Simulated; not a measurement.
# Knight shifts in TaGa3

Wanted: spin susceptibility and spin part of the Knight shift of TaGa3, from the response to a Zeeman field.

Method: DFT, PBE, plane-wave PAW, default files (PAW set soft_2), collinear spin, scalar-relativistic.

## Step 1: Set-up

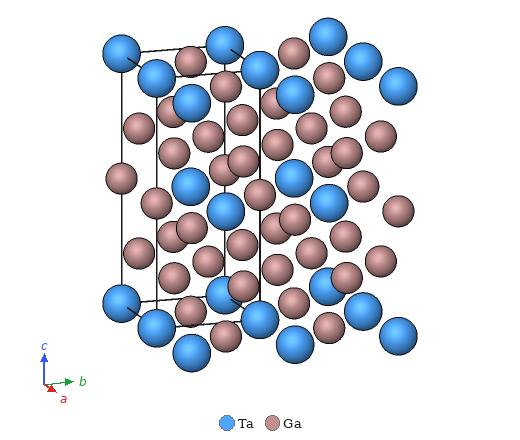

The cell as given, slightly off an axis (tantalum blue, gallium pink). 2×2×1 cells are drawn. This picture shows the conventional cell, with its axes. Some periodic images of atoms are drawn too.

The cell is an entry of the Crystallography Open Database; it need not be the form that is stable at ambient conditions.

## Step 2: Applying a field to the spins

A field acting on the spins alone polarises the electrons at the Fermi level, and through exchange the cores. The spin density that this leaves at a nucleus gives the contact field (2μ₀/3) μB ρ_s, and its ratio to B is the isotropic contact shift K; the spin-dipolar anisotropy is not included. The field, 300 T, is far above laboratory fields so that the moment stands clear of numerical noise; it splits the spins by 35 meV, against a smearing of 100 meV. The net moment comes from states near the Fermi level, so the mesh must be dense.

File input.yaml:

```yaml
crystal:
  lattice:
    - [-1.895, 1.895, 4.47]
    - [1.895, -1.895, 4.47]
    - [1.895, 1.895, -4.47]
  atoms:
    - { symbol: Ta, position: [0.0, 0.0, 0.0] }
    - { symbol: Ga, position: [0.25, 0.75, 0.5] }
    - { symbol: Ga, position: [0.75, 0.25, 0.5] }
    - { symbol: Ga, position: [0.5, 0.5, 0.0] }
kpoints:
  mp_grid: { grid: [16, 16, 16] }
scf:
  lower_state_search: "off"
  occupations: { method: fermi_dirac, width: 0.1 }
  convergence: { dr2_threshold: 1.0e-10 }
hamiltonian:
  xc: pbe
output:
  efg:
    contact_densities: true
    quadrupole_moments_barn: { Ta: 3.17, Ga: 0.107 }
  forces: false
  dos: { de: 0.02 }
  write_density: true
  write_potential: true
  elf: true
  volumetric_format: npy
magnetization:
  spin_polarized: true
  magnetic_field: 300
```

Launch:

```bash
dft run input.yaml --threads 4 --pin off --max-ram 8192MiB --backend cpu --events-out ev --progress --plain --runs-dir out
```

Numbers of over 12 decimals in the logs are rounded to 6 here.

Output:

```text
[a pick of lines, long numbers rounded; other set-up, energy and force rows are left out]
Functional definition: PBE
Basis set: ecut = 420 eV, 1267 PW (Γ)
Symmetry: 16 space group operations
k-points: 349 of 4096
SCF iter   1: F=—  HF=-21282.603516 eV  |F-HF|=—  |Δ(HF+E_count)|=         —  Δρ=2.38e-2 (↑2.38e-2 ↓2.37e-2)  dr2=2.50e0  dr2_m=1.53e-5  M=0.012 μB ∫|m|=0.012 μB  β_m=1.00  ethr=3.10e-3  ⟨swp⟩=5.7  Hψ=98360  notcnv=0
preconditioner: auto → Kerker (q_TF=auto, 2.634 Å⁻¹)  [metal: Δε(μ)=0.005 eV  Ē_g=13.232 eV  σ=0.100 eV  W_gap=0.01  n_scr=14 (ndim 8)  ℏωp=30.7 eV  f_vac=0.000  D(μ)=0.72/eV (n_scr^D=2)]
SCF iter   2: F=—  HF=-21282.232955 eV  |F-HF|=—  |Δ(HF+E_count)|=   3.71e-1  Δρ=1.68e-2 (↑1.68e-2 ↓1.68e-2)  dr2=1.09e0  dr2_m=2.63e-6  M=0.016 μB ∫|m|=0.016 μB  β_m=1.00  ethr=3.10e-3  ⟨swp⟩=2.0  Hψ=31387  notcnv=0
SCF iter   3: F=—  HF=-21279.901442 eV  |F-HF|=—  |Δ(HF+E_count)|=    2.33e0  Δρ=2.59e-2 (↑2.39e-2 ↓2.59e-2)  dr2=1.71e-1  dr2_m=3.33e-1  M=2.350 μB ∫|m|=2.350 μB  ethr=2.10e-3  ⟨swp⟩=2.5  Hψ=34446  notcnv=0
SCF iter   4: F=—  HF=-21281.690268 eV  |F-HF|=—  |Δ(HF+E_count)|=         —  Δρ=2.08e-2 (↑2.08e-2 ↓1.84e-2)  dr2=9.90e-2  dr2_m=2.02e-1  M=0.381 μB ∫|m|=0.470 μB  β_m=0.30  ethr=3.30e-4  ⟨swp⟩=2.0  Hψ=38922  notcnv=0  defer=203
SCF iter   5: F=—  HF=-21281.799446 eV  |F-HF|=—  |Δ(HF+E_count)|=   1.09e-1  Δρ=1.56e-2 (↑1.56e-2 ↓1.42e-2)  dr2=7.09e-2  dr2_m=1.15e-1  M=0.292 μB ∫|m|=0.379 μB  β_m=0.30  ethr=1.90e-4  ⟨swp⟩=1.5  Hψ=30858  notcnv=0  defer=203
SCF iter   6: F=—  HF=-21281.858235 eV  |F-HF|=—  |Δ(HF+E_count)|=   5.88e-2  Δρ=1.08e-2 (↑1.05e-2 ↓1.08e-2)  dr2=6.56e-3  dr2_m=6.62e-2  M=0.224 μB ∫|m|=0.308 μB  β_m=0.30  ethr=1.36e-4  ⟨swp⟩=2.0  Hψ=42261  notcnv=0  defer=203
SCF iter   7: F=—  HF=-21281.897026 eV  |F-HF|=—  |Δ(HF+E_count)|=   3.88e-2  Δρ=8.21e-3 (↑7.97e-3 ↓8.21e-3)  dr2=1.28e-3  dr2_m=3.82e-2  M=0.179 μB ∫|m|=0.254 μB  β_m=0.30  ethr=1.26e-5  ⟨swp⟩=2.1  Hψ=36493  notcnv=0  defer=203
SCF iter   8: F=—  HF=-21281.920279 eV  |F-HF|=—  |Δ(HF+E_count)|=   2.33e-2  Δρ=6.22e-3 (↑6.17e-3 ↓6.22e-3)  dr2=5.35e-4  dr2_m=2.24e-2  M=0.144 μB ∫|m|=0.212 μB  β_m=0.30  ethr=2.45e-6  ⟨swp⟩=2.0  Hψ=38911  notcnv=0  defer=203
SCF iter   9: F=—  HF=-21281.934022 eV  |F-HF|=—  |Δ(HF+E_count)|=   1.37e-2  Δρ=4.80e-3 (↑4.73e-3 ↓4.80e-3)  dr2=3.37e-4  dr2_m=1.33e-2  M=0.117 μB ∫|m|=0.178 μB  β_m=0.65  ethr=1.03e-6  ⟨swp⟩=2.0  Hψ=40053  notcnv=0  defer=203
SCF iter  10: F=—  HF=-21281.954662 eV  |F-HF|=—  |Δ(HF+E_count)|=   2.06e-2  Δρ=6.02e-4 (↑6.02e-4 ↓5.52e-4)  dr2=2.96e-5  dr2_m=1.90e-4  M=0.030 μB ∫|m|=0.051 μB  β_m=0.78  ethr=6.48e-7  ⟨swp⟩=3.0  Hψ=44805  notcnv=0  defer=203
SCF iter  11: F=—  HF=-21281.955133 eV  |F-HF|=—  |Δ(HF+E_count)|=         —  Δρ=2.51e-4 (↑2.51e-4 ↓2.18e-4)  dr2=3.03e-5  dr2_m=2.24e-5  M=0.017 μB ∫|m|=0.017 μB  β_m=0.78  ethr=5.69e-8  ⟨swp⟩=7.4  Hψ=84877  notcnv=0
SCF iter  12: F=—  HF=-21281.955151 eV  |F-HF|=—  |Δ(HF+E_count)|=   1.86e-5  Δρ=1.37e-4 (↑1.14e-4 ↓1.37e-4)  dr2=1.48e-5  dr2_m=4.28e-6  M=0.019 μB ∫|m|=0.019 μB  β_m=0.64  ethr=5.69e-8  ⟨swp⟩=2.0  Hψ=43432  notcnv=0
SCF iter  13: F=—  HF=-21281.955130 eV  |F-HF|=—  |Δ(HF+E_count)|=   2.14e-5  Δρ=7.57e-5 (↑7.57e-5 ↓7.11e-5)  dr2=8.91e-7  dr2_m=2.96e-6  M=0.020 μB ∫|m|=0.020 μB  β_m=0.82  ethr=2.84e-8  ⟨swp⟩=2.0  Hψ=37721  notcnv=0
SCF iter  14: F=—  HF=-21281.955135 eV  |F-HF|=—  |Δ(HF+E_count)|=   5.43e-6  Δρ=1.38e-5 (↑1.38e-5 ↓1.22e-5)  dr2=3.92e-8  dr2_m=9.44e-8  M=0.021 μB ∫|m|=0.021 μB  β_m=0.91  ethr=1.71e-9  ⟨swp⟩=2.2  Hψ=41263  notcnv=0
SCF iter  15: F=—  HF=-21281.955135 eV  |F-HF|=—  |Δ(HF+E_count)|=   2.22e-7  Δρ=1.94e-6 (↑1.35e-6 ↓1.94e-6)  dr2=1.55e-9  dr2_m=1.31e-9  M=0.021 μB ∫|m|=0.021 μB  β_m=0.96  ethr=7.55e-11  ⟨swp⟩=2.8  Hψ=42267  notcnv=0
SCF iter  16: F=—  HF=-21281.955135 eV  |F-HF|=—  |Δ(HF+E_count)|=   3.26e-9  Δρ=4.98e-7 (↑4.98e-7 ↓4.87e-7)  dr2=4.53e-10  dr2_m=3.12e-11  M=0.021 μB ∫|m|=0.021 μB  β_m=0.85  ethr=2.99e-12  ⟨swp⟩=2.2  Hψ=40947  notcnv=0
SCF iter  17: F=—  HF=-21281.955135 eV  |F-HF|=—  |Δ(HF+E_count)|=  2.95e-10  Δρ=2.47e-7 (↑2.41e-7 ↓2.47e-7)  dr2=8.15e-11  dr2_m=6.37e-12  M=0.021 μB ∫|m|=0.021 μB  β_m=0.76  ethr=1.00e-12  ⟨swp⟩=2.0  Hψ=68520  notcnv=0
SCF iter  18: F=-21281.955135 eV  HF=-21281.955135 eV  |F-HF|=7.28e-12  |Δ(HF+E_count)|=  7.28e-11  Δρ=8.48e-8 (↑7.44e-8 ↓8.48e-8)  dr2=1.23e-11  dr2_m=9.09e-13  M=0.021 μB ∫|m|=0.021 μB  β_m=0.88  ethr=1.00e-12  ⟨swp⟩=3.0  Hψ=52266  notcnv=0
SCF iter  19: F=-21281.955135 eV  HF=-21281.955135 eV  |F-HF|=0.00e0  |Δ(HF+E_count)|=  7.28e-12  Δρ=1.89e-8 (↑1.75e-8 ↓1.89e-8)  dr2=1.40e-12  dr2_m=4.32e-14  M=0.021 μB ∫|m|=0.021 μB  ethr=1.00e-12  ⟨swp⟩=1.0  Hψ=47464  notcnv=0
SCF converged after 19 iterations
Magnetization: 0.0212 μB (26.0106 up, 25.9894 down)
Absolute magnetization: 0.0212 μB (∫|ρ↑−ρ↓|, with the PAW one-centre terms)
Per-site moments (μB) at R_I (Å): [(0.010470, 1.105473), (0.000981472, 1.105473), (0.000981472, 1.105473), (0.000953403, 1.105473)]
Free energy (F): -21281.955135 eV
Fermi energy:    14.881674 eV
--- PAW observables at the nuclei: V_zz in 10²¹ V/m², potentials from the cell's mean, atoms counted from 1 ---
  atom   1  Ta V_zz =    -9.692881   η = 0.0000   by run symmetry: allowed   C_q = -742.9618 MHz
            electrostatic potential = -14493.642062 V   contact ρ = 8154389.787174 e/Å³   contact ρ_s (e/Å³): all electrons +0.181173, valence +0.190653
  atom   2  Ga V_zz =    -1.469623   η = 0.0000   by run symmetry: allowed   C_q = -3.8023 MHz
            electrostatic potential = -4139.302980 V   contact ρ = 187417.258557 e/Å³   contact ρ_s (e/Å³): all electrons +0.055661, valence +0.055415
  atom   3  Ga V_zz =    -1.469623   η = 0.0000   by run symmetry: allowed   C_q = -3.8023 MHz
            electrostatic potential = -4139.302980 V   contact ρ = 187417.258557 e/Å³   contact ρ_s (e/Å³): all electrons +0.055661, valence +0.055415
  atom   4  Ga V_zz =   +13.412985   η = 0.0000   by run symmetry: allowed   C_q = +34.7027 MHz
            electrostatic potential = -4139.365387 V   contact ρ = 187431.136655 e/Å³   contact ρ_s (e/Å³): all electrons -0.014919, valence -0.014829
--- Band table (eV; the first three rows and the last of 698) ---
  k-point 0 ↑: bands = ["-53.4897", "-20.0691", "-20.0691", "-19.9288", "-0.7773", "-0.6464", "-0.6394", "-0.4920", "-0.4920", "-0.4796", "-0.4796", "-0.4771", "-0.4563", "-0.4457", "-0.2526", "-0.2473", "-0.2473", "-0.2028", "-0.0463", "2.6671", "9.3587", "10.9535", "12.1479", "12.5241", "12.5241", "14.5156", "15.4364", "16.3062", "16.3062", "18.1845", "18.2402", "18.9045"]
  k-point 1 ↑: bands = ["-53.4896", "-20.0714", "-20.0708", "-19.9285", "-0.7661", "-0.6370", "-0.6317", "-0.4938", "-0.4915", "-0.4909", "-0.4771", "-0.4691", "-0.4463", "-0.4380", "-0.2612", "-0.2563", "-0.2425", "-0.2090", "-0.0616", "2.7595", "9.4362", "10.8768", "12.0122", "12.0777", "12.6009", "14.6266", "15.1322", "16.4298", "16.6689", "17.6474", "18.1733", "18.9627"]
  k-point 2 ↑: bands = ["-53.4894", "-20.0779", "-20.0759", "-19.9276", "-0.7379", "-0.6104", "-0.6090", "-0.5064", "-0.4991", "-0.4898", "-0.4678", "-0.4556", "-0.4239", "-0.4202", "-0.2818", "-0.2754", "-0.2442", "-0.2263", "-0.1000", "3.0356", "9.6543", "10.7074", "11.1655", "11.9072", "12.7434", "13.4078", "16.2204", "16.7217", "16.9447", "17.1176", "17.9472", "19.2081"]
  k-point 348 ↓: bands = ["-53.4497", "-20.0272", "-20.0272", "-19.8900", "-0.7262", "-0.6888", "-0.6202", "-0.6202", "-0.5152", "-0.5060", "-0.4569", "-0.4174", "-0.2472", "-0.2472", "-0.2448", "-0.2448", "-0.1691", "-0.1475", "-0.0112", "4.5240", "5.0653", "11.4689", "13.1905", "13.1905", "13.4461", "15.0752", "15.0752", "15.5110", "17.8062", "18.7112", "19.3667", "19.4372"]
```

Wall time 81 s (4 threads of Arm Neoverse N1, shared host); peak memory 1.1 GiB.

The moment is 0.0212 μB a cell, a spin susceptibility of 9.85 × 10⁻⁶ emu per mole of atoms. With 7.769 T for 1 e/Å³:

```csv
site,nucleus,contact shift (ppm),from valence states,rest (mostly cores)
Ta,181Ta,4690,4940,-246
Ga(1),71Ga,1440,1440,6.4
Ga(2),71Ga,-386,-384,-2.3
```

The split depends on the files: semicore shells that they treat as valence count in the first part.

## Step 3: Is the response linear?

The shift is a ratio that holds only while the moment grows in step with the field, so the field is doubled.

Changes to input.yaml since step 2:

```diff
@@ -23,9 +23,4 @@
   forces: false
-  dos: { de: 0.02 }
-  write_density: true
-  write_potential: true
-  elf: true
-  volumetric_format: npy
 magnetization:
   spin_polarized: true
-  magnetic_field: 300
+  magnetic_field: 600
```

Output:

```text
[a pick of lines, long numbers rounded; other set-up, energy and force rows are left out]
[...]
Basis set: ecut = 420 eV, 1267 PW (Γ)
Symmetry: 16 space group operations
k-points: 349 of 4096
[...]
SCF converged after 19 iterations
Magnetization: 0.0423 μB (26.0212 up, 25.9788 down)
Absolute magnetization: 0.0424 μB (∫|ρ↑−ρ↓|, with the PAW one-centre terms)
Per-site moments (μB) at R_I (Å): [(0.020942, 1.105473), (0.00196534, 1.105473), (0.00196534, 1.105473), (0.0019111, 1.105473)]
Free energy (F): -21281.955686 eV
Fermi energy:    14.880706 eV
[...]
atom   1  Ta V_zz =    -9.684053   η = 0.0000   by run symmetry: allowed   C_q = -742.2852 MHz
[...]
atom   2  Ga V_zz =    -1.471164   η = 0.0000   by run symmetry: allowed   C_q = -3.8063 MHz
[...]
atom   3  Ga V_zz =    -1.471164   η = 0.0000   by run symmetry: allowed   C_q = -3.8063 MHz
[...]
atom   4  Ga V_zz =   +13.411895   η = 0.0000   by run symmetry: allowed   C_q = +34.6999 MHz
[...]
```

It took 77 s on 4 threads; peak memory 1.1 GiB; 4.9 min of CPU time.

The moment goes from 0.0212 to 0.0423 μB, a factor of 2.00, and the shift of Ta from 4690 to 4690 ppm. The response is linear on all sites, to 3 % of the larger of shift and valence part or 3 ppm; the largest move is +2 ppm, on Ga(2).

## Step 4: Other settings

Each row names what differs in the settings from the first run, the PAW files staying the same unless named (PBE, default files (PAW set soft_2), mesh 16×16×16, fermi dirac smearing of 0.1 eV, cutoff 420 eV, 300 T). Shifts in ppm; times on 4 threads of Arm Neoverse N1, shared host.

```csv
run,time,χ_s (10⁻⁶ emu/mol),Ta,Ga(1),Ga(2)
first run,81 s,9.85,4690,1440,-386
volume × 1.040,75 s,11.3,6370,1910,-274
mesh 8×8×8,15 s,9.19,2640,1250,-240
LDA,71 s,9.96,5210,1960,-62
```

## Step 5: What came out

```json
{
  "181Ta contact shift": "4690 ppm",
  "71Ga contact shift, Ga(1)": "1440 ppm",
  "71Ga contact shift, Ga(2)": "-386 ppm",
  "spin susceptibility": "9.85 × 10⁻⁶ emu per mole of atoms"
}
```

**Reading.** The spin part of the Knight shift is 4690 ppm on Ta, 1440 ppm on Ga(1) and -386 ppm on Ga(2) in the first run. For its size, with shifts under 60 ppm counted as 60, Ga(2) moves most with the settings. No row of the table has a finer mesh on this cell, so the value may still hold a sampling error; the coarser mesh 8×8×8 differs by +147 ppm on Ga(2). Another functional changes the shift of Ga(2) by +325 ppm (LDA). Over the rows of this table on the first cell the shift spans 2640 to 5210 ppm on Ta, 1250 to 1960 ppm on Ga(1) and -386 to -62 ppm on Ga(2). 1 further run of this session (failed, refused or on trial settings) is not shown. The orbital shift is left out; on d- and f-block metals such as Ta it can be large. Spin-orbit coupling is missing.

[Logs are printed without paths, hosts, clocks, repeated set-up lines and the standing remarks that a program may print on its own settings, such as how far it seeks lower states.]

[Hosts, paths, dates, database ids (printed as entryN), source tags and the programs' standing remarks are cut or masked in the printed files.]
